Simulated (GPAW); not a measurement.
**Cost against accuracy in the optics of InP**

How far do the settings move the optical read-outs of InP? The cell comes from an older database entry, whose edges can differ from later determinations, mostly by under a per cent.

Main program and level: GPAW 26.7.0; DFT, LDA, plane-wave PAW (GPAW data sets), scalar-relativistic, RPA, optical limit.

The database entry behind the starting cell differs from later determinations by our own check (0.1 to 0.3 % short, probably kX units), so it need not match the best structure at ambient conditions.

### 1. The starting structure

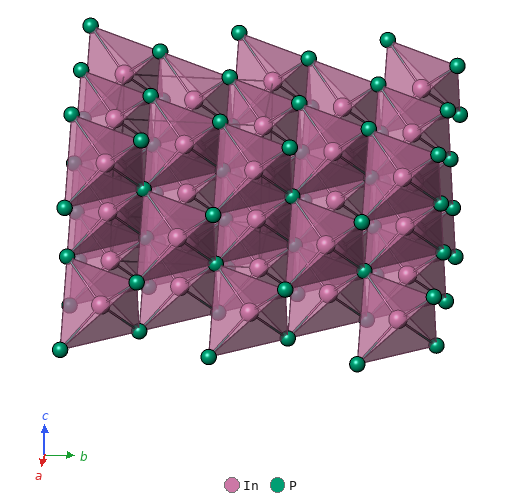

The starting structure, seen slightly off an axis (indium pink, phosphorus teal). 2×2×1 cells are drawn. This picture shows the conventional cell, with its axes. Some periodic images of atoms are drawn too.

Structure file:

```xyz
2
Lattice="0.0000 2.9305 2.9305 2.9305 0.0000 2.9305 2.9305 2.9305 0.0000" Properties=species:S:1:pos:R:3 pbc="T T T"
In    0.0000    0.0000    0.0000
P     4.3957    4.3957    4.3957
```

### 2. Bands for the response

The response needs many more empty bands than the density does.

This step: DFT, LDA, plane-wave PAW (GPAW data sets), scalar-relativistic, bands at fixed density (GPAW 26.7.0).

Input file nscf.py:

```python
from ase.dft.bandgap import bandgap
from gpaw import GPAW, FermiDirac

calc = GPAW('gs.gpw').fixed_density(kpts={'size': (10, 10, 10), 'gamma': True}, nbands=53, convergence={'bands': 47},
                                    occupations=FermiDirac(0.001), txt='nscf.txt')
print('gap (eV)', bandgap(calc, output=None)[0])
print('direct gap (eV)', bandgap(calc, direct=True, output=None)[0])
print('top band over the Fermi level (eV)', min(calc.get_eigenvalues(kpt=k)[46] for k in range(len(calc.get_ibz_k_points()))) - calc.get_fermi_level())
calc.write('full.gpw', mode='all')
```

On the command line:

```bash
> OMP_NUM_THREADS=1 python nscf.py
```

Numbers of over 12 decimals in the logs are rounded to 6 here.

What it wrote:

```text
Diagonalizing LCAO Hamiltonian
Converting LCAO to pw mode
convergence criteria:
- Maximum integral of absolute [eigenst]ate change: 4e-08 eV^2 / valence electron
maximum number of iterations: 150

SCF iterations
|iter     |      energy | eigst |  dens |
|iter:   1||             | +3.86 |       |
|iter:   2||             | +2.54 |       |
|iter:   3||             | +1.51 |       |
[...]
|iter:  12||             | -6.88 |       |
|iter:  13||             | -7.36 |       |
|iter:  14||             | -7.76c|       |
SCF steps: 14
  __  _  _
 | _ |_)|_||  |
 |__||  | ||/\| - 26.7.0

Versions:
  Python: 3.12.14
  ASE:    3.29.0
  Numpy:  2.5.5
  Scipy:  1.18.1
  Libxc:  7.0.0

Input parameters:
  mode=PW(ecut=500.0),
  convergence={'bands': 47},
  gpts=array([24, 24, 24]),
  kpts=MonkhorstPack(size=(10, 10, 10), gamma=True),
  maxiter=150,
  nbands=53,
  occupations=Occupations(name='fermi-dirac', width=0.001, fixmagmom=False),
  parallel={},
  xc=XC(name='LDA')

--- standard output ---
gap (eV) 0.476970
direct gap (eV) 0.476970
top band over the Fermi level (eV) 38.223092
```

Run time: 2.5 min. Hardware: 1 thread of Arm Neoverse N1, shared host; peak memory 0.21 GiB.

This step gave:

```
gap on the k-mesh      : 0.4770 eV
direct gap on the mesh : 0.4770 eV
```

### 3. Dielectric function, RPA

Local fields let the induced charge screen the field inside the cell, which as a rule lowers ε, most along directions where the density is uneven.

This step: DFT, LDA, plane-wave PAW (GPAW data sets), scalar-relativistic, RPA, optical limit (GPAW 26.7.0).

Input file df.py:

```python
from gpaw.response.df import DielectricFunction

df = DielectricFunction('full.gpw', frequencies={'type': 'nonlinear', 'domega0': 0.03, 'omega2': 8},
                        ecut=50,
                        eta=0.15,
                        nbands=47,
                        txt='df.txt')
for direction in ['x']:
    df.get_dielectric_function(xc='RPA', direction=direction, filename=f'df_{direction}.csv')
```

On the command line:

```bash
> OMP_NUM_THREADS=1 python df.py
```

What it wrote:

```text
Using integrator: PointIntegrator
NonLinearFrequencyDescriptor(from 0.000 to 57.067 eV, 482 points)
Nonperiodic BCs:  [False False False]
Using integrator: PointIntegrator
NonLinearFrequencyDescriptor(from 0.000 to 57.067 eV, 482 points)
Nonperiodic BCs:  [False False False]

Calculating chi0 body with:
    Ground state adapter containing:
    Number of spins: 1
    Number of kpoints: 1000
    Number of irreducible kpoints: 47
    Number of completely occupied states: 9
    Number of partially occupied states: 9

    Linear response parametrization:
    q_c: [0.0, 0.0, 0.0]
[...]
Calculating chi0 optical extensions with:
    Ground state adapter containing:
    Number of spins: 1
    Number of kpoints: 1000
    Number of irreducible kpoints: 47
    Number of completely occupied states: 9
    Number of partially occupied states: 9

    Linear response parametrization:
    Number of frequency points: 482
    Planewave cutoff: 50.0
    Number of bands: 47
    Number of planewaves: 51
    Broadening (eta): 0.15
Integrating chi0 head and wings.

Symmetries of q_c:
    Direct symmetries (Uq -> q): 24
    Indirect symmetries (TUq -> q): 24
In total 48 allowed symmetries.

47 groups of equivalent kpoints. 95.3% reduction.

Integral kind: spectral function wings
```

Run time: 22 s. Hardware: 1 thread; peak memory 0.28 GiB.

Read-outs, printed or worked out from the files:

```
electronic dielectric constant ε∞, mean over x, y and z (by symmetry where fewer were run) : 16.86
```

The Im ε, E ∥ x has structure finer than the step of the table below, so its rows give means over 1 eV, whole bins alone (the curve runs from 0 to 14.0 eV). Peaks (eV: height): 0.5: 9.78, 2.2: 10.5, 4.1: 21.3, 4.9: 14.4.

Sum at mesh points, not converged in k; values under the direct gap are tails of Lorentzian lines. Im ε, E ∥ x against photon energy; means over each step:

| photon energy (eV) | Im ε, E ∥ x |
| --- | --- |
| 1 | 3.38 |
| 2 | 6.76 |
| 3 | 8.79 |
| 4 | 13.7 |
| 5 | 10.4 |
| 6 | 6.32 |
| 7 | 3.95 |
| 8 | 2.46 |
| 9 | 1.78 |
| 10 | 1.23 |
| 11 | 0.827 |
| 12 | 0.587 |
| 13 | 0.505 |

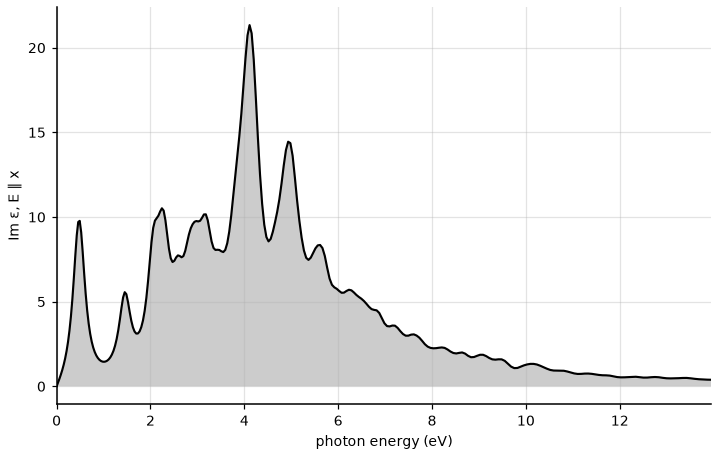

Im ε, E ∥ x against photon energy.

### 4. Scissors of 0.4 eV

A scissors shift moves all empty bands up rigidly, as a cheap stand-in for the quasiparticle correction.

df.py: that of step 3 with these lines changed.

```diff
@@ -6,2 +6,3 @@
                         nbands=47,
+                        eshift=0.4,
                         txt='df.txt')
```

On the command line:

```bash
> OMP_NUM_THREADS=1 python df.py
```

What it wrote:

```text
Using integrator: PointIntegrator
NonLinearFrequencyDescriptor(from 0.000 to 57.067 eV, 482 points)
Nonperiodic BCs:  [False False False]
Using integrator: PointIntegrator
NonLinearFrequencyDescriptor(from 0.000 to 57.067 eV, 482 points)
Nonperiodic BCs:  [False False False]

Calculating chi0 body with:
    Ground state adapter containing:
    Number of spins: 1
    Number of kpoints: 1000
    Number of irreducible kpoints: 47
    Number of completely occupied states: 9
    Number of partially occupied states: 9

    Linear response parametrization:
    q_c: [0.0, 0.0, 0.0]
[...]
Calculating chi0 optical extensions with:
    Ground state adapter containing:
    Number of spins: 1
    Number of kpoints: 1000
    Number of irreducible kpoints: 47
    Number of completely occupied states: 9
    Number of partially occupied states: 9

    Linear response parametrization:
    Number of frequency points: 482
    Planewave cutoff: 50.0
    Number of bands: 47
    Number of planewaves: 51
    Broadening (eta): 0.15
Integrating chi0 head and wings.

Symmetries of q_c:
    Direct symmetries (Uq -> q): 24
    Indirect symmetries (TUq -> q): 24
In total 48 allowed symmetries.

47 groups of equivalent kpoints. 95.3% reduction.

Integral kind: spectral function wings
```

The job ended after 22 s (1 thread; peak memory 0.28 GiB).

Numbers from this step:

* electronic dielectric constant ε∞, mean over x, y and z (by symmetry where fewer were run): 13.38

The Im ε has structure finer than the step of the table below, so its rows give means over 0.5 eV, whole bins alone (the curve runs from 0 to 14.0 eV). Peaks (eV: height): base run 0.49: 9.78, 2.24: 10.5, 4.11: 21.3, 4.93: 14.4; scissors of 0.4 eV 0.88: 10.2, 2.66: 10.5, 4.52: 21.4, 5.37: 14.5.

The runs together. Im ε against photon energy; means over each step:

| photon energy (eV) | base run | scissors of 0.4 eV |
| --- | --- | --- |
| 0.5 | 6.16 | 1.93 |
| 1.0 | 1.78 | 5.99 |
| 1.5 | 4.04 | 2.08 |
| 2.0 | 7.27 | 4.17 |
| 2.5 | 8.21 | 8.61 |
| 3.0 | 9.57 | 8.01 |
| 3.5 | 8.54 | 9.61 |
| 4.0 | 17.1 | 9.28 |
| 4.5 | 10.6 | 17.6 |
| 5.0 | 12.2 | 10.2 |
| 5.5 | 7.91 | 11.4 |
| 6.0 | 5.89 | 7.70 |
| 6.5 | 5.13 | 5.72 |
| 7.0 | 3.90 | 4.94 |
| 7.5 | 3.08 | 3.70 |
| 8.0 | 2.37 | 2.97 |
| 8.5 | 2.03 | 2.30 |
| 9.0 | 1.78 | 1.96 |
| 9.5 | 1.46 | 1.76 |
| 10.0 | 1.23 | 1.37 |
| 10.5 | 1.04 | 1.27 |
| 11.0 | 0.811 | 0.988 |
| 11.5 | 0.702 | 0.787 |
| 12.0 | 0.566 | 0.683 |
| 12.5 | 0.542 | 0.560 |
| 13.0 | 0.498 | 0.544 |
| 13.5 | 0.466 | 0.494 |

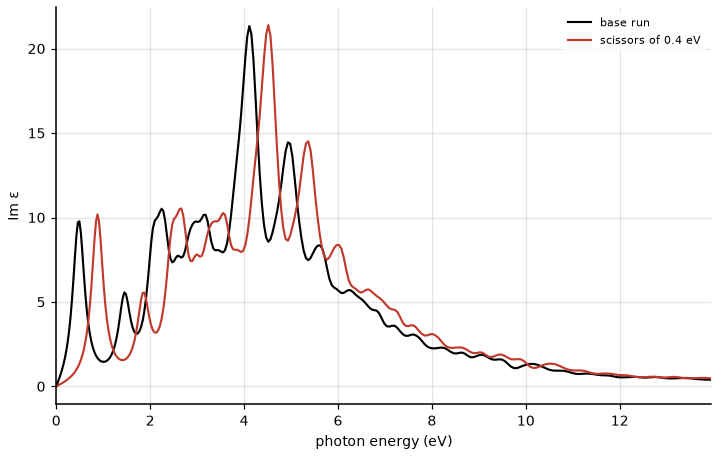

Im ε against photon energy.

ε∞ goes from 16.9 to 13.4, at about the same cost with the bands' step included (this step alone took 22 s, against 22 s).

### 5. Scissors of 0.8 eV

The gap is opened by hand; the transitions move up and the static response falls.

df.py: that of step 4 with these lines changed.

```diff
@@ -6,3 +6,3 @@
                         nbands=47,
-                        eshift=0.4,
+                        eshift=0.8,
                         txt='df.txt')
```

On the command line:

```bash
> OMP_NUM_THREADS=1 python df.py
```

What it wrote:

```text
Using integrator: PointIntegrator
NonLinearFrequencyDescriptor(from 0.000 to 57.067 eV, 482 points)
Nonperiodic BCs:  [False False False]
Using integrator: PointIntegrator
NonLinearFrequencyDescriptor(from 0.000 to 57.067 eV, 482 points)
Nonperiodic BCs:  [False False False]

Calculating chi0 body with:
    Ground state adapter containing:
    Number of spins: 1
    Number of kpoints: 1000
    Number of irreducible kpoints: 47
    Number of completely occupied states: 9
    Number of partially occupied states: 9

    Linear response parametrization:
    q_c: [0.0, 0.0, 0.0]
[...]
Calculating chi0 optical extensions with:
    Ground state adapter containing:
    Number of spins: 1
    Number of kpoints: 1000
    Number of irreducible kpoints: 47
    Number of completely occupied states: 9
    Number of partially occupied states: 9

    Linear response parametrization:
    Number of frequency points: 482
    Planewave cutoff: 50.0
    Number of bands: 47
    Number of planewaves: 51
    Broadening (eta): 0.15
Integrating chi0 head and wings.

Symmetries of q_c:
    Direct symmetries (Uq -> q): 24
    Indirect symmetries (TUq -> q): 24
In total 48 allowed symmetries.

47 groups of equivalent kpoints. 95.3% reduction.

Integral kind: spectral function wings
```

The job ended after 21 s (1 thread; peak memory 0.28 GiB).

Read-outs, printed or worked out from the files:

```
electronic dielectric constant ε∞, mean over x, y and z (by symmetry where fewer were run) : 11.52
```

The Im ε has structure finer than the step of the table below, so its rows give means over 1 eV, whole bins alone (the curve runs from 0 to 14.0 eV). Peaks (eV: height): base run 0.5: 9.78, 2.2: 10.5, 4.1: 21.3, 4.9: 14.4; scissors of 0.8 eV 1.3: 10.2, 3.1: 10.6, 4.9: 21.3, 5.8: 14.6.

The runs together. Table of Im ε by photon energy; means over each step:

| photon energy (eV) | base run | scissors of 0.8 eV |
| --- | --- | --- |
| 1 | 3.38 | 3.73 |
| 2 | 6.76 | 3.03 |
| 3 | 8.79 | 7.58 |
| 4 | 13.7 | 9.01 |
| 5 | 10.4 | 13.9 |
| 6 | 6.32 | 10.3 |
| 7 | 3.95 | 5.72 |
| 8 | 2.46 | 3.62 |
| 9 | 1.78 | 2.28 |
| 10 | 1.23 | 1.69 |
| 11 | 0.827 | 1.17 |
| 12 | 0.587 | 0.787 |
| 13 | 0.505 | 0.571 |

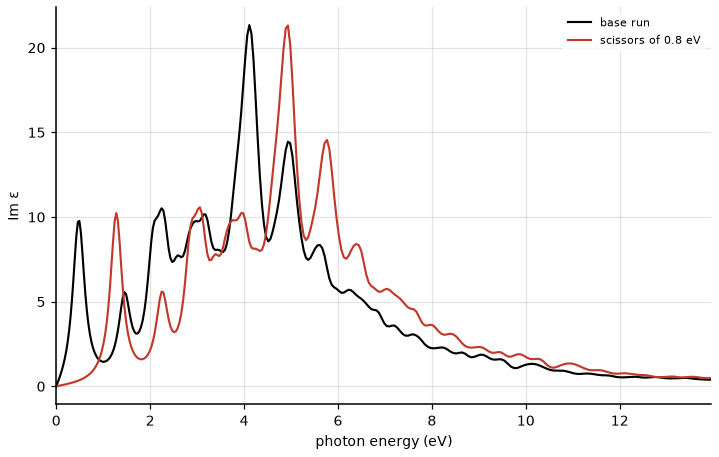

Im ε, plotted against photon energy.

ε∞ goes from 16.9 to 11.5, at about the same cost with the bands' step included (this step alone took 21 s, against 22 s).

### 6. Scissors of 1.2 eV

df.py: that of step 5 with these lines changed.

```diff
@@ -6,3 +6,3 @@
                         nbands=47,
-                        eshift=0.8,
+                        eshift=1.2,
                         txt='df.txt')
```

On the command line:

```bash
> OMP_NUM_THREADS=1 python df.py
```

What it wrote:

```text
Using integrator: PointIntegrator
NonLinearFrequencyDescriptor(from 0.000 to 57.067 eV, 482 points)
Nonperiodic BCs:  [False False False]
Using integrator: PointIntegrator
NonLinearFrequencyDescriptor(from 0.000 to 57.067 eV, 482 points)
Nonperiodic BCs:  [False False False]

Calculating chi0 body with:
    Ground state adapter containing:
    Number of spins: 1
    Number of kpoints: 1000
    Number of irreducible kpoints: 47
    Number of completely occupied states: 9
    Number of partially occupied states: 9

    Linear response parametrization:
    q_c: [0.0, 0.0, 0.0]
[...]
Calculating chi0 optical extensions with:
    Ground state adapter containing:
    Number of spins: 1
    Number of kpoints: 1000
    Number of irreducible kpoints: 47
    Number of completely occupied states: 9
    Number of partially occupied states: 9

    Linear response parametrization:
    Number of frequency points: 482
    Planewave cutoff: 50.0
    Number of bands: 47
    Number of planewaves: 51
    Broadening (eta): 0.15
Integrating chi0 head and wings.

Symmetries of q_c:
    Direct symmetries (Uq -> q): 24
    Indirect symmetries (TUq -> q): 24
In total 48 allowed symmetries.

47 groups of equivalent kpoints. 95.3% reduction.

Integral kind: spectral function wings
```

Wall time 21 s (1 thread); peak memory 0.28 GiB.

Numbers from this step:

```
electronic dielectric constant ε∞, mean over x, y and z (by symmetry where fewer were run) : 10.30
main peak of Im epsilon, first axis                                                        : 5.314 eV
```

The Im ε has structure finer than the step of the table below, so its rows give means over 0.5 eV, whole bins alone (the curve runs from 0 to 14.0 eV). Peaks (eV: height): base run 0.49: 9.78, 2.24: 10.5, 4.11: 21.3, 4.93: 14.4; scissors of 1.2 eV 1.66: 10.0, 3.47: 10.6, 5.32: 21.5, 6.18: 14.5.

The runs together. Im ε against photon energy; means over each step:

| photon energy (eV) | base run | scissors of 1.2 eV |
| --- | --- | --- |
| 0.5 | 6.16 | 0.179 |
| 1.0 | 1.78 | 0.640 |
| 1.5 | 4.04 | 5.27 |
| 2.0 | 7.27 | 3.23 |
| 2.5 | 8.21 | 3.50 |
| 3.0 | 9.57 | 4.79 |
| 3.5 | 8.54 | 9.21 |
| 4.0 | 17.1 | 8.79 |
| 4.5 | 10.6 | 9.02 |
| 5.0 | 12.2 | 12.8 |
| 5.5 | 7.91 | 14.8 |
| 6.0 | 5.89 | 12.0 |
| 6.5 | 5.13 | 9.00 |
| 7.0 | 3.90 | 6.95 |
| 7.5 | 3.08 | 5.55 |
| 8.0 | 2.37 | 4.45 |
| 8.5 | 2.03 | 3.38 |
| 9.0 | 1.78 | 2.72 |
| 9.5 | 1.46 | 2.21 |
| 10.0 | 1.23 | 1.90 |
| 10.5 | 1.04 | 1.70 |
| 11.0 | 0.811 | 1.25 |
| 11.5 | 0.702 | 1.22 |
| 12.0 | 0.566 | 0.916 |
| 12.5 | 0.542 | 0.758 |
| 13.0 | 0.498 | 0.630 |
| 13.5 | 0.466 | 0.564 |

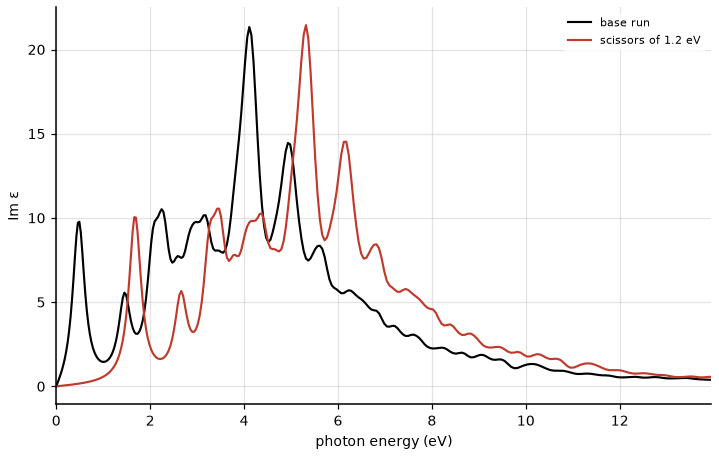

Im ε against photon energy.

ε∞ goes from 16.9 to 10.3, at about the same cost with the bands' step included (this step alone took 21 s, against 22 s).

### 7. Scissors of 1.6 eV

df.py: that of step 6 with these lines changed.

```diff
@@ -6,3 +6,3 @@
                         nbands=47,
-                        eshift=1.2,
+                        eshift=1.6,
                         txt='df.txt')
```

On the command line:

```bash
> OMP_NUM_THREADS=1 python df.py
```

What it wrote:

```text
Using integrator: PointIntegrator
NonLinearFrequencyDescriptor(from 0.000 to 57.067 eV, 482 points)
Nonperiodic BCs:  [False False False]
Using integrator: PointIntegrator
NonLinearFrequencyDescriptor(from 0.000 to 57.067 eV, 482 points)
Nonperiodic BCs:  [False False False]

Calculating chi0 body with:
    Ground state adapter containing:
    Number of spins: 1
    Number of kpoints: 1000
    Number of irreducible kpoints: 47
    Number of completely occupied states: 9
    Number of partially occupied states: 9

    Linear response parametrization:
    q_c: [0.0, 0.0, 0.0]
[...]
Calculating chi0 optical extensions with:
    Ground state adapter containing:
    Number of spins: 1
    Number of kpoints: 1000
    Number of irreducible kpoints: 47
    Number of completely occupied states: 9
    Number of partially occupied states: 9

    Linear response parametrization:
    Number of frequency points: 482
    Planewave cutoff: 50.0
    Number of bands: 47
    Number of planewaves: 51
    Broadening (eta): 0.15
Integrating chi0 head and wings.

Symmetries of q_c:
    Direct symmetries (Uq -> q): 24
    Indirect symmetries (TUq -> q): 24
In total 48 allowed symmetries.

47 groups of equivalent kpoints. 95.3% reduction.

Integral kind: spectral function wings
```

Run time: 22 s. Hardware: 1 thread; peak memory 0.28 GiB.

Read-outs, printed or worked out from the files:

```
electronic dielectric constant ε∞, mean over x, y and z (by symmetry where fewer were run) : 9.398
main peak of Im epsilon, first axis                                                        : 5.714 eV
```

The Im ε has structure finer than the step of the table below, so its rows give means over 1 eV, whole bins alone (the curve runs from 0 to 14.0 eV). Peaks (eV: height): base run 0.5: 9.78, 2.2: 10.5, 4.1: 21.3, 4.9: 14.4; scissors of 1.6 eV 2.1: 10.1, 3.8: 10.6, 5.7: 21.5, 6.5: 14.6.

The runs together. Table of Im ε by photon energy; means over each step:

| photon energy (eV) | base run | scissors of 1.6 eV |
| --- | --- | --- |
| 1 | 3.38 | 0.315 |
| 2 | 6.76 | 4.17 |
| 3 | 8.79 | 3.34 |
| 4 | 13.7 | 8.62 |
| 5 | 10.4 | 9.76 |
| 6 | 6.32 | 13.9 |
| 7 | 3.95 | 9.25 |
| 8 | 2.46 | 5.31 |
| 9 | 1.78 | 3.30 |
| 10 | 1.23 | 2.14 |
| 11 | 0.827 | 1.57 |
| 12 | 0.587 | 1.14 |
| 13 | 0.505 | 0.740 |

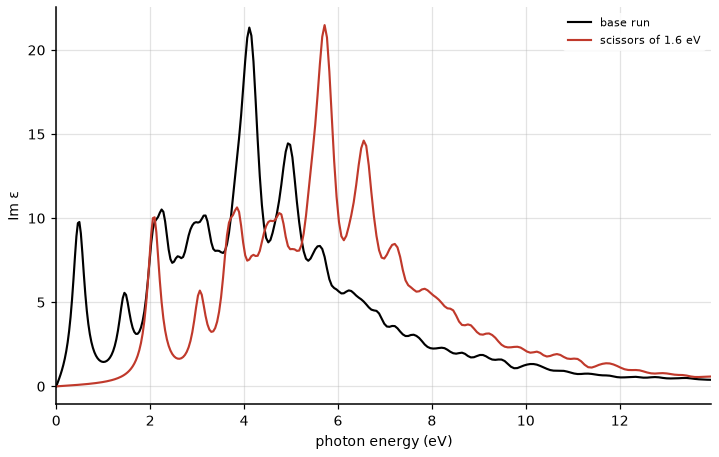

Im ε, plotted against photon energy.

ε∞ goes from 16.9 to 9.40, at about the same cost with the bands' step included (this step alone took 22 s, against 22 s).

[end of part 1 of 2]

[Machine, clock and banner lines and Python warnings are left out of the logs.]

[Logs are printed without paths, hosts, clocks, repeated set-up lines and the standing remarks that a program may print on its own settings, such as how far it seeks lower states.]

[Hosts, paths, dates, database ids (printed as entryN), source tags and the programs' standing remarks are cut or masked in the printed files.]
